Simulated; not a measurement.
# Simulated XPS, UPS and emission spectra of NaNO3

Aim: the valence spectrum of NaNO3 from He I to hard X-rays, and which orbitals make each feature.

Main program and level: unnamed code; DFT, LDA, plane-wave PAW, default files, scalar-relativistic, in the first sound run; inputs show where later runs differ.

## 1. Starting point

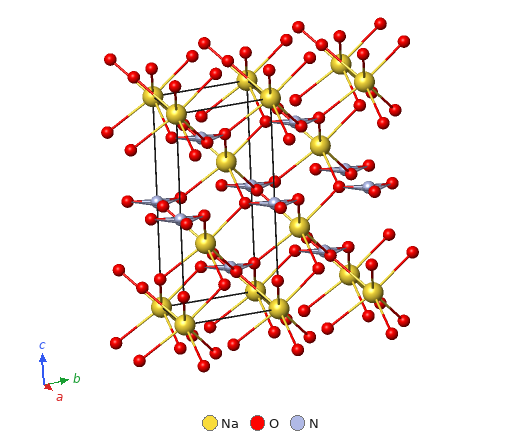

The starting structure, seen slightly off an axis (sodium yellow, oxygen red, nitrogen light blue). 1×2×1 cells are drawn. This picture shows the conventional cell, with its axes. Some periodic images of atoms are drawn too.

## 2. Self-consistent run, DOS and bands

The base run gives the projected DOS, from which the spectra are built. The DOS is taken on a denser mesh than the density.

Input file input.yaml:

```yaml
crystal:
  lattice:
    - [2.5034634126, 1.4453752752, 2.8604419262]
    - [-2.5034634126, 1.4453752752, 2.8604419262]
    - [0.0, -2.8907505503, 2.8604419262]
  atoms:
    - { symbol: Na, position: [0.0, 0.0, 0.0] }
    - { symbol: O, position: [0.75143174, 0.24856826, 0.5] }
    - { symbol: O, position: [0.24856826, 0.5, 0.75143174] }
    - { symbol: O, position: [0.5, 0.75143174, 0.24856826] }
    - { symbol: "N", position: [0.5, 0.5, 0.5] }
kpoints:
  mp_grid: { grid: [6, 6, 6] }
  band_path:
    path:
      - [[0.0, 0.0, 0.0], [0.5, 0.5, 0.5], [0.663116, 0.336884, 0.5]]
      - [[0.5, -0.336884, 0.336884], [0.5, 0.0, 0.0], [0.0, 0.0, 0.0], [0.418442, -0.418442, 0.0]]
      - [[0.581558, 0.0, 0.418442], [0.5, 0.0, 0.5], [0.0, 0.0, 0.0]]
    npoints: 12
scf:
  occupations: { method: fermi_dirac, width: 0.02 }
  n_extra_bands: 14
hamiltonian:
  xc: lda
  pseudopotentials: { kind: paw }
output:
  forces: true
  stress: true
  dos:
    projected: true
    de: 0.05
    e_range: [-36, 12]
    nscf_kmesh: { grid: [12, 12, 12] }
  fatbands: true
```

Run with:

```console
$ dft run input.yaml --threads 2 --pin off --max-ram 4096MiB --backend cpu --events-out ev --progress --plain --runs-dir out
```

Numbers of over 12 decimals in the logs are rounded to 6 here.

Output:

```text
scf.n_extra_bands = 14 over 16 filled bands (N_el = 32.0): the run solves 30 bands
Engine: dft, aarch64-unknown-linux-gnu
Pseudopotentials: kind: paw
Pseudopotential: Na, paw, valence charge 9, recommended cutoff 420 eV (normal), Na.paw
Pseudopotential: O, paw, valence charge 6, recommended cutoff 420 eV (normal), O.paw
Pseudopotential: N, paw, valence charge 5, recommended cutoff 420 eV (normal), N.paw
Functional definition: SPW92
  exchange = slater_x
  correlation = pw_c
Crystal: 5 atoms, lattice volume = 62.102 Å³
Basis set: ecut = 420 eV, 1209 PW (Γ)
Bands: 30, of which v1, the nominal top of the filled ones, is band 16 counted from 1 (15 counted from 0)
Symmetry: 6 space group operations
Space group: R32 (ITA 155), of the structure as read, at distance tolerance 4.0e-5 Å
k-points: 32 of 216 (time reversal used)
Non-local potential: Na, projectors of the file, l = 0: 3, l = 1: 2, l = 2: 1
Non-local potential: O, projectors of the file, l = 0: 2, l = 1: 2, l = 2: 1
Non-local potential: N, projectors of the file, l = 0: 2, l = 1: 2, l = 2: 1
PAW form: soft (Blöchl's): semilocal exchange-correlation on the pseudo side does not see the compensation charge
PAW frozen core: Na, regenerated for the run's functional, and the local potential with it (the file was generated under x = pbe(κ = 0.804, μ = 0.219515), c = pbe(β = 0.066725))
PAW frozen core: O, regenerated for the run's functional, and the local potential with it (the file was generated under x = pbe(κ = 0.804, μ = 0.219515), c = pbe(β = 0.066725))
PAW frozen core: N, regenerated for the run's functional, and the local potential with it (the file was generated under x = pbe(κ = 0.804, μ = 0.219515), c = pbe(β = 0.066725))
PAW one-centre angular grid: Na, 110 points (default); XC on 64 Gauss nodes
PAW one-centre angular grid: O, 110 points (default); XC on 64 Gauss nodes
PAW one-centre angular grid: N, 110 points (default); XC on 64 Gauss nodes
Initial density: superposition of atomic densities (neutral atoms: chi_scale 0, normalization atom), corrected by the library's trained network
Initial wavefunctions: pseudopotential atomic-orbital guess
Functional: x = slater, c = lda
SCF iter   1: F=—  HF=-3503.526761 eV  |F-HF|=—  |Δ(HF+E_count)|=         —  Δρ=1.25e-2  dr2=7.29e-2  ethr=1.77e-3  ⟨swp⟩=6.1  Hψ=4799  notcnv=0  defer=20
preconditioner: auto → none  [insulator: Δε(μ)=2.696 eV  Ē_g=24.057 eV  σ=0.020 eV  W_gap=1.00  n_scr=14 (ndim 8)  ℏωp=25.8 eV  f_vac=0.174  D(μ)=0.00/eV (n_scr^D=0)  ε∞_Penn≈2.2]
SCF iter   2: F=—  HF=-3503.501205 eV  |F-HF|=—  |Δ(HF+E_count)|=   2.56e-2  Δρ=4.31e-3  dr2=4.58e-3  ethr=2.28e-4  ⟨swp⟩=3.0  Hψ=1905  notcnv=0  defer=265
SCF iter   3: F=—  HF=-3503.499848 eV  |F-HF|=—  |Δ(HF+E_count)|=   1.36e-3  Δρ=1.63e-3  dr2=1.11e-3  ethr=1.43e-5  ⟨swp⟩=2.0  Hψ=1288  notcnv=0  defer=265
SCF iter   4: F=—  HF=-3503.499579 eV  |F-HF|=—  |Δ(HF+E_count)|=   2.69e-4  Δρ=6.88e-4  dr2=1.51e-4  ethr=3.47e-6  ⟨swp⟩=2.0  Hψ=1118  notcnv=0  defer=265
SCF iter   5: F=—  HF=-3503.499538 eV  |F-HF|=—  |Δ(HF+E_count)|=   4.08e-5  Δρ=2.09e-4  dr2=1.08e-5  ethr=4.73e-7  ⟨swp⟩=2.3  Hψ=924  notcnv=0  defer=265
SCF iter   6: F=—  HF=-3503.499532 eV  |F-HF|=—  |Δ(HF+E_count)|=   5.88e-6  Δρ=3.20e-5  dr2=2.31e-7  ethr=3.38e-8  ⟨swp⟩=2.4  Hψ=1217  notcnv=0  defer=265
SCF iter   7: F=-3503.499532 eV  HF=-3503.499532 eV  |F-HF|=4.07e-10  |Δ(HF+E_count)|=   5.89e-9  Δρ=4.07e-6  dr2=4.56e-9  ethr=3.13e-10  ⟨swp⟩=8.3  Hψ=4493  notcnv=0
SCF 1 converged in 7 iterations: F = -3503.499532 eV  dr2 = 4.56e-9
  greatest PAW one-centre occupation: 0.999 electrons in one spin orbital (limit 2), on the Na atom at site 0 (counted from 0), in its partial waves of l = 0
NSCF: frozen V_eff on 87 k-points
NSCF: frozen V_eff on 189 k-points
SCF converged after 7 iterations
Free energy (F): -3503.499532 eV
Harris-Foulkes:  -3503.499532 eV  (|F-HF|=4.07e-10)
Internal energy: -3503.499532 eV  (E = F + TS)
E sigma→0 (E₀):  -3503.499532 eV
Fermi energy:    3.091530 eV
--- Per-component energies (eV) ---
  E_band       = -376.205989
  E_kinetic    = 772.050322
  E_local      = -2913.852864  (includes V_loc(G=0)·N_el)
  E_nonlocal   = 314.121891
  E_hartree    = 1010.569448
  E_xc         = -310.357068
  E_vxc        = -399.129161  (∫ρ·V_xc dr)
  E_paw        = -803.906482  (= ΣΔE_a)
  E_vpaw       = -170.545001  (= ΣTr[D̂ρ^β])
  E_aug_tail   = 0.007670  (compensation charges beyond the density's cutoff)
  E_ewald      = -1572.644147
  E_core_change = 0.511699  (= ΣΔE_core)
  E_smearing   = -0.000000  (= −TS)
  E_closure    = -0.000000  (closes the sum)
  Σ components = -3503.499532   (vs F -3503.499532, Δ=0.00e0)
--- Forces (eV/Å), atoms counted from 1 ---
  atom   1  Na    -0.00000000     0.00000000     0.00000000
  atom   2  O     -0.84802522     0.00000000     0.00000000
  atom   3  O      0.42401261     0.73441138    -0.00000000
  atom   4  O      0.42401261    -0.73441138     0.00000000
  atom   5  N     -0.00000000     0.00000000    -0.00000000
  max |Σ_I F_I| component: 1.09e-16 eV/Å
--- Stress (GPa, compression-positive) ---
       -5.735040       0.000000       0.000000
        0.000000      -5.735040       0.000000
        0.000000       0.000000      -1.863216
  P = ⅓ Tr σ = -4.4444 GPa (-44.444 kbar)
--- Band table (eV; the first three rows and the last of 32) ---
  k-point 0: bands = [... 12 lower, -0.4204, -0.0324, -0.0324, 1.2851, 5.5313, 6.9201, 12.3497, 12.4113, ... 10 higher]
  k-point 1: bands = [... 12 lower, -0.3778, -0.1771, 0.0014, 1.3687, 5.4614, 7.3750, 11.5894, 12.1276, ... 10 higher]
  k-point 2: bands = [... 12 lower, -0.5751, -0.2596, 0.1343, 1.5339, 5.3794, 8.3510, 10.9595, 11.3262, ... 10 higher]
  k-point 31: bands = [... 12 lower, -0.1587, 0.3598, 0.3598, 1.0583, 4.4498, 10.4086, 12.0636, 12.0636, ... 10 higher]
```

Run time: 18 s. Hardware: 2 threads of Arm Neoverse V2, shared host; peak memory 0.4 GiB.

Reading the cycles: dr2 is the Hartree energy of the density residual (eV), the measure of convergence; HF is the Harris–Foulkes estimate of the energy, which meets the free energy F at convergence.

Numbers from this step:

```yaml
free_energy: -3503.4995 eV
fermi_energy: 3.092 eV
symmetry_operations: 6
pressure: -4.444 GPa
gap_on_the_k_mesh: 2.775 eV
zero_of_energy: valence-band maximum
share_of_occupied_states_in_no_projected_shell: 0.0063 of the occupied states in the window
gap_on_the_path: 2.776 eV
least_direct_gap_on_the_path: 3.391 eV
valence_top_on_path: -0.0014 eV
```

Electronic bands along the path, in eV, zero at the valence-band maximum; v1 is the highest filled band, c1 the lowest empty one:

| point | v4 | v3 | v2 | v1 | c1 | c2 |
| --- | --- | --- | --- | --- | --- | --- |
| Γ | -2.10 | -1.71 | -1.71 | -0.39 | 3.86 | 5.25 |
| T | -1.83 | -1.31 | -1.31 | -0.62 | 2.77 | 8.73 |
| H2 | -2.11 | -1.64 | -1.34 | -0.27 | 3.16 | 8.88 |
| jump to H0 | -2.11 | -1.64 | -1.34 | -0.27 | 3.16 | 8.88 |
| L | -2.29 | -1.98 | -1.46 | -0.06 | 3.68 | 7.33 |
| Γ | -2.10 | -1.71 | -1.71 | -0.39 | 3.86 | 5.25 |
| S0 | -2.29 | -2.17 | -1.21 | -0.03 | 3.49 | 8.46 |
| jump to S2 | -2.29 | -2.17 | -1.21 | -0.03 | 3.49 | 8.46 |
| F | -2.31 | -2.16 | -1.13 | -0.05 | 3.44 | 8.62 |
| Γ | -2.10 | -1.71 | -1.71 | -0.39 | 3.86 | 5.25 |

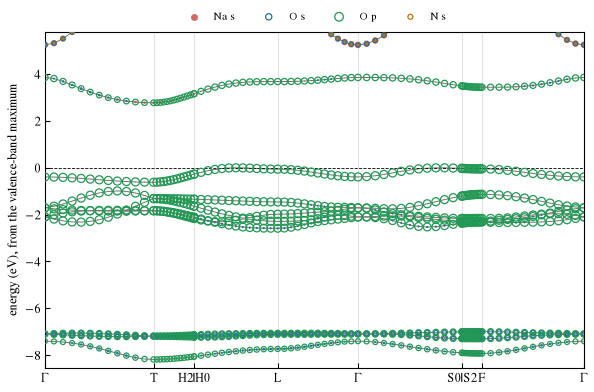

Electronic bands along the path; dots are coloured as in the legend, and their area grows with the weight.

The DOS has structure finer than the step of the table below, so its rows give means over 2.5 eV, whole bins alone (the curve runs from -26.9 to 13.4 eV). Peaks (eV: height): total -25.40: 18.2, -20.80: 47.0, -19.80: 27.8, -7.10: 16.5; O 2p -7.10: 9.08, -2.20: 12.1, -1.40: 4.56, -0.10: 7.61; O 2s -25.40: 7.11, -19.80: 15.3, -9.10: 4.51, -7.10: 4.47; N 2p -19.80: 9.31, -7.80: 2.94, -7.10: 2.62, 13.20: 1.55; Na 3s -25.40: 0.364, -7.20: 0.306, 7.30: 0.326, 9.00: 1.84.

* holds the states left over by the projection beside any projected weight of its own. DOS against E, zero at the valence-band maximum; means over each step; 7 of 8 lines; values in states/eV/cell:

| E (eV) | total | O 2p | O 2s | N 2p | Na 3s | Na 3p* | N 2s |
| --- | --- | --- | --- | --- | --- | --- | --- |
| -25.0 | 0.800 | 0.137 | 0.313 | 4.6e-5 | 0.0147 | 0 | 0.326 |
| -22.5 | 0 | 0 | 0 | 0 | 0 | 0 | 0 |
| -20.0 | 4.00 | 0.0925 | 0.930 | 0.563 | 0.00795 | 0 | 6.3e-4 |
| -17.5 | 0 | 0 | 0 | 0 | 0 | 0 | 0 |
| -15.0 | 0 | 0 | 0 | 0 | 0 | 0 | 0 |
| -12.5 | 0 | 0 | 0 | 0 | 0 | 0 | 0 |
| -10.0 | 0.800 | 0.291 | 0.381 | 0.00504 | 0.0320 | 0.0102 | 0.0806 |
| -7.5 | 2.40 | 1.21 | 0.440 | 0.691 | 0.0231 | 0.0338 | 8.8e-4 |
| -5.0 | 0 | 0 | 0 | 0 | 0 | 0 | 0 |
| -2.5 | 2.99 | 2.91 | 0.0103 | 0.00673 | 0.0280 | 0.0329 | 4.9e-4 |
| 0.0 | 1.01 | 1.01 | 4.7e-4 | 0.00129 | 0.00193 | 0.00541 | 1.1e-5 |
| 2.5 | 0.717 | 0.408 | 0.00225 | 0.270 | 0.0170 | 0.0192 | 1.3e-4 |
| 5.0 | 0.142 | 0.0537 | 0.0137 | 0.0319 | 0.0374 | 0.00330 | 0.00239 |
| 7.5 | 0.698 | 0.0960 | 0.0650 | 0.0143 | 0.239 | 0.189 | 0.0944 |
| 10.0 | 2.38 | 0.340 | 0.0773 | 0.116 | 0.311 | 1.33 | 0.207 |

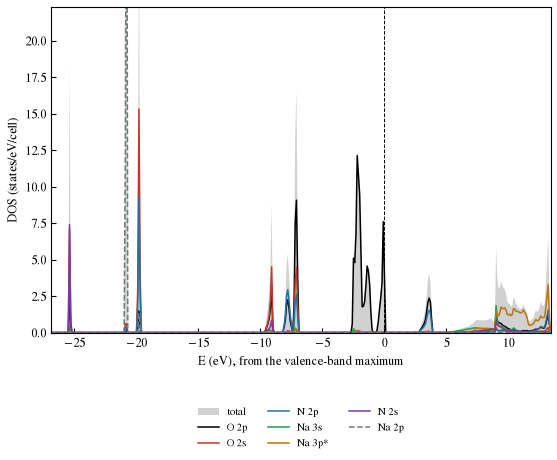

DOS against E. The peaks of deep states run off the scale.

This run's widths, added to any smearing of the DOS itself: Gaussian 0.1 eV, Lorentzian 0.2 eV plus 0.08 an eV of depth. Intensity against binding energy, zero at the valence-band maximum; values in % of the maximum within 13 eV:

| binding energy (eV) | 21.2 eV | 40.8 eV | 250 eV | 1486.7 eV | 9251.7 eV |
| --- | --- | --- | --- | --- | --- |
| 0 | 45.4 | 45.4 | 45.3 | 19.8 | 4.54 |
| 2 | 91.5 | 91.5 | 91.5 | 40.9 | 10.6 |
| 4 | 1.93 | 2.91 | 4.01 | 3.66 | 2.89 |
| 6 | - | 5.91 | 9.98 | 13.4 | 13.1 |
| 8 | - | 24.4 | 31.2 | 35.2 | 32.2 |
| 10 | - | 4.68 | 13.3 | 23.1 | 24.3 |
| 12 | - | 1.14 | 3.84 | 5.06 | 4.57 |
| 14 | - | 0.923 | 4.31 | 4.98 | 4.00 |
| 16 | - | 1.36 | 7.70 | 8.65 | 6.72 |
| 18 | - | 3.83 | 22.3 | 26.4 | 21.4 |
| 20 | - | 18.8 | 117 | 131 | 100 |
| 22 | - | 7.56 | 59.7 | 50.6 | 27.1 |
| 24 | - | 3.10 | 19.5 | 25.2 | 21.5 |
| 26 | - | 3.43 | 18.3 | 31.8 | 32.1 |

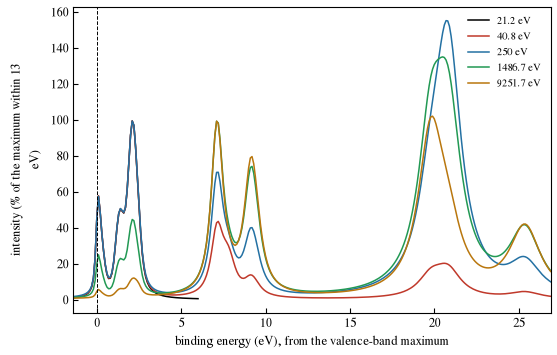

Intensity, plotted against binding energy.

Maxima picked by a test of local sharpness, so broad peaks and shoulders can be missing; peaks within 0.45 eV of a curve's cut are left out. Valence peaks, by row:

| photon energy (eV) | binding energy (eV) | height (% of the maximum within 13 eV) | main shell | its share (%) |
| --- | --- | --- | --- | --- |
| 21.2 | 2.122 | 100 | O 2p | 99.72 |
| 21.2 | 1.422 | 50.37 | O 2p | 99.7 |
| 21.2 | 0.07244 | 57.93 | O 2p | 99.88 |
| 40.8 | 20.57 | 20.15 | Na 2p | 66.93 |
| 40.8 | 9.122 | 13.75 | O 2p | 66.35 |
| 40.8 | 7.172 | 43.63 | O 2p | 69.38 |
| 40.8 | 2.122 | 100 | O 2p | 99.51 |
| 40.8 | 1.422 | 50.5 | O 2p | 99.38 |
| 40.8 | 0.07244 | 57.91 | O 2p | 99.69 |
| 250 | 25.27 | 23.96 | O 2s | 40.64 |
| 250 | 20.72 | 155.3 | Na 2p | 86.88 |
| 250 | 9.172 | 40.21 | O 2s | 63.98 |
| 250 | 7.172 | 71.46 | O 2s | 48.54 |
| 250 | 2.122 | 100 | O 2p | 98.09 |
| 250 | 1.422 | 50.68 | O 2p | 97.61 |
| 250 | 0.07244 | 57.6 | O 2p | 98.79 |
| 1487 | 25.32 | 41.66 | O 2s | 56.4 |
| 1487 | 20.52 | 134.9 | Na 2p | 61.35 |
| 1487 | 9.172 | 74.42 | O 2s | 83.13 |
| 1487 | 7.122 | 100 | O 2s | 84.06 |
| 1487 | 2.122 | 44.9 | O 2p | 91.89 |
| 1487 | 1.422 | 22.9 | O 2p | 90.88 |
| 1487 | 0.07244 | 24.98 | O 2p | 95.84 |
| 9252 | 25.37 | 42.03 | O 2s | 63.88 |
| 9252 | 19.87 | 102 | O 2s | 86.77 |
| 9252 | 9.172 | 79.9 | O 2s | 88.47 |
| 9252 | 7.122 | 100 | O 2s | 96.05 |
| 9252 | 2.172 | 12.02 | O 2p | 64.75 |
| 9252 | 0.07244 | 5.584 | O 2p | 81.95 |

The intensity has structure finer than the step of the table below, so its rows give means over 2.5 eV, whole bins alone (the curve runs from -26.9 to 1.40 eV). Peaks (eV: height): O K -7.20: 30.1, -2.10: 99.2, -0.10: 55.8; O K, E along x -7.10: 40.1, -2.10: 90.7, -0.10: 81.8; O K, E along y -7.10: 40.1, -2.10: 90.7, -0.10: 81.8; O K, E along z -7.80: 24.9, -2.10: 116, -1.40: 119; N K -19.80: 53.2, -7.70: 99.6.

Shapes are the site's partial DOS without matrix elements, which overweights lines from ligand s bands. Intensity against emission energy less the core level's binding energy, zero at the valence-band maximum; means over each step; 7 of 8 lines; values in % of the unpolarised maximum:

| emission energy less the core level's binding energy (eV) | O K | O K, E along x | O K, E along y | O K, E along z | N K | N K, E along x | N K, E along y |
| --- | --- | --- | --- | --- | --- | --- | --- |
| -25.0 | 1.17 | 1.74 | 1.74 | 0.0374 | 1.64 | 2.38 | 2.38 |
| -22.5 | 0.432 | 0.615 | 0.615 | 0.0661 | 6.53 | 9.70 | 9.70 |
| -20.0 | 0.974 | 1.41 | 1.41 | 0.107 | 36.0 | 53.8 | 53.8 |
| -17.5 | 0.331 | 0.451 | 0.451 | 0.0918 | 8.50 | 12.5 | 12.5 |
| -15.0 | 0.243 | 0.293 | 0.293 | 0.143 | 2.17 | 2.83 | 2.83 |
| -12.5 | 0.473 | 0.558 | 0.558 | 0.302 | 1.70 | 1.50 | 1.50 |
| -10.0 | 4.13 | 5.40 | 5.40 | 1.58 | 5.89 | 2.19 | 2.19 |
| -7.5 | 15.9 | 17.9 | 17.9 | 11.9 | 58.8 | 29.5 | 29.5 |
| -5.0 | 2.47 | 2.79 | 2.79 | 1.84 | 4.69 | 3.41 | 3.41 |
| -2.5 | 40.0 | 32.4 | 32.4 | 55.3 | 1.65 | 1.15 | 1.15 |
| 0.0 | 17.4 | 19.4 | 19.4 | 13.6 | 0.648 | 0.399 | 0.399 |

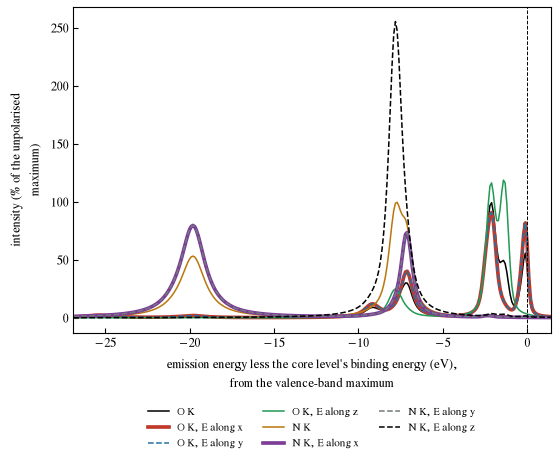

Intensity, plotted against emission energy less the core level's binding energy.

Sums over each group's atoms; left-over states aren't shared out by site. Site centres, by row:

| group | element | shell | occupied states | centre of occupied part (eV) | centre up to the window's top (eV) |
| --- | --- | --- | --- | --- | --- |
| Na1 | Na | 3s | 0.2692 | -9.875 | 5.886 |
| Na1 | Na | 2p | 5.98 | -20.78 | -20.78 |
| O2 | O | 2s | 5.187 | -15.94 | -13.36 |
| O2 | O | 2p | 14.11 | -4.089 | -2.025 |
| N5 | N | 2s | 1.021 | -22.11 | -7.513 |
| N5 | N | 2p | 3.168 | -12.98 | -5.168 |

Window up to 13.4 eV. Shell moments, by row:

| element | shell | occupied states an atom | centre of occupied part (eV) | rms width of occupied part (eV) | centre up to the window's top (eV) | rms width up to the window's top (eV) |
| --- | --- | --- | --- | --- | --- | --- |
| Na | 3s | 0.2692 | -9.875 | 7.633 | 5.886 | 7.28 |
| Na | 2p | 5.98 | -20.78 | 0.199 | -20.78 | 0.199 |
| Na | 3p* | 0.2054 | -4.979 | 3.043 | 10.26 | 3.288 |
| O | 2s | 1.729 | -15.94 | 6.784 | -13.36 | 10.07 |
| O | 2p | 4.704 | -4.089 | 4.845 | -2.025 | 6.498 |
| N | 2s | 1.021 | -22.11 | 6.502 | -7.513 | 16.47 |
| N | 2p | 3.168 | -12.98 | 6.158 | -5.168 | 11.7 |

Shapes are the site's partial DOS without matrix elements, which overweights lines from ligand s bands. Emission peaks, by row:

| line | energy (eV) | height (%) |
| --- | --- | --- |
| O K | -9.122 | 9.033 |
| O K | -7.172 | 30.36 |
| O K | -2.122 | 100 |
| O K | -1.422 | 49.61 |
| O K | -0.1224 | 56.18 |
| O K, E along x | -9.172 | 12.13 |
| O K, E along x | -7.122 | 40.47 |
| O K, E along x | -2.122 | 91.35 |
| O K, E along x | -0.1224 | 82.3 |
| O K, E along y | -9.172 | 12.13 |
| O K, E along y | -7.122 | 40.47 |
| O K, E along y | -2.122 | 91.35 |
| O K, E along y | -0.1224 | 82.3 |
| O K, E along z | -7.772 | 24.9 |
| O K, E along z | -2.122 | 117.3 |
| O K, E along z | -1.372 | 120 |
| N K | -19.82 | 53.21 |
| N K | -7.722 | 100 |
| N K, E along x | -19.82 | 79.66 |
| N K, E along x | -7.122 | 74.14 |
| N K, E along y | -19.82 | 79.66 |
| N K, E along y | -7.122 | 74.14 |
| N K, E along z | -7.772 | 255.8 |

Recipe: projected DOS times atomic cross section and asymmetry factor (unpolarised light, 54.7° from the beam), occupied states only, Fermi edge at 300 K, a Lorentzian width of 0.2 eV growing by 0.08 eV per eV of binding energy, and a resolution of 0.1 eV. Curves are cut 10 eV under the photon energy, above any shell that the free atom's threshold puts out of reach, or at the lower edge of the window: 6 eV at 21.2 eV, 26.9 eV at 40.8 eV, 26.9 eV at 250 eV, 26.9 eV at 1486.7 eV and 26.9 eV at 9251.7 eV. A star in tables and legends marks shells that hold the states left over by the projection (0.6 % of the filled ones), a stand-in for orbitals that the files don't project on. Matrix elements of the solid and inelastic losses aren't modelled, nor non-dipole terms, which matter above 3 keV.

Share of each shell in the spectrum's area (%), by photon energy:

| shell | 21.2 eV | 40.8 eV | 250 eV | 1486.7 eV | 9251.7 eV |
| --- | --- | --- | --- | --- | --- |
| Na 2p | 0.0 | 12.9 | 45.7 | 28.8 | 9.8 |
| O 2s | 0.0 | 6.1 | 23.4 | 53.6 | 78.7 |
| O 2p | 99.7 | 67.1 | 24.7 | 9.9 | 2.4 |
| N 2s | 0.0 | 1.5 | 3.3 | 6.4 | 8.3 |
| N 2p | 0.2 | 12.3 | 2.8 | 1.0 | 0.2 |

Cross sections used, in Mb an electron:

| shell | 21.2 eV | 40.8 eV | 250 eV | 1486.7 eV | 9251.7 eV |
| --- | --- | --- | --- | --- | --- |
| Na 2p | - | 0.74 | 0.10 | 4.4e-4 | 5.2e-7 |
| O 2s | - | 0.40 | 0.059 | 9.4e-4 | 4.8e-6 |
| O 2p | 2.7 | 1.6 | 0.023 | 6.3e-5 | 5.3e-8 |
| N 2s | - | 0.52 | 0.044 | 5.8e-4 | 2.6e-6 |
| N 2p | 3.1 | 1.3 | 0.011 | 2.8e-5 | 2.1e-8 |

At this level the gap is 2.78 eV on the path.

(Part 1 of 3 ends here.)

[Logs are printed without paths, hosts, clocks, repeated set-up lines and the standing remarks that a program may print on its own settings, such as how far it seeks lower states.]

[Hosts, paths, dates, database ids (printed as entryN), source tags and the programs' standing remarks are cut or masked in the printed files.]

[Maps of the electrostatic potential energy from the program leave out the sawtooth potential of an applied field or a dipole correction, so their vacuum need not be flat; work functions include it.]

[Peak lists hold at most the 14 tallest peaks of each spectrum; further lines can be left out.]
